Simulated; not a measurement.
# How much light does one layer of WSeS absorb?

A sheet of WSeS, a = 3.252 Å in the plane. Its cell was built from a single layer of WS₂, with the S of the upper face replaced by Se. The program computed the response with PBE, from independent transitions between the bands, on a mesh of 21 × 21 × 1 k-points, with Gaussian lines of 0.17 eV full width. The curve is for a free sheet in a vacuum, with light falling on it at a right angle.

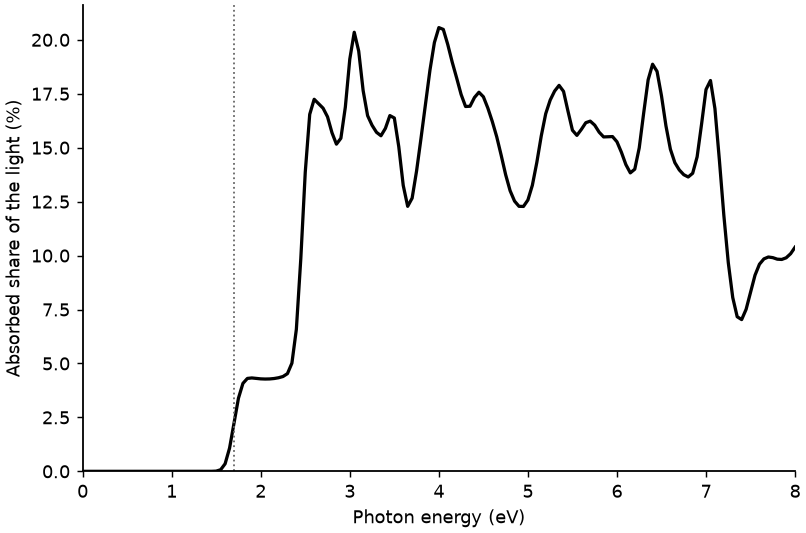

The dotted line marks the smallest vertical gap on the mesh, 1.70 eV. In the range drawn absorption is strongest at 4.0 eV, where the sheet takes up 20.6 % of the light. The first maximum lies at 2.6 eV with 17.3 %.

The attraction between electron and hole, which binds excitons especially strongly in sheets, is left out. Local fields are left out too. Two errors of the gap work against each other: PBE as a rule makes it too small, and leaving out spin–orbit coupling, which is sizeable for W, as a rule makes it too large. Whether the sheet is stable in this form isn't tested.

Run time: 64 s on 4 threads of Arm Neoverse V2, shared host (SCF and optical response, PBE, WSeS, 3 atoms, k-mesh 8×8×1, cutoff 420 eV, dense mesh 21×21×1).
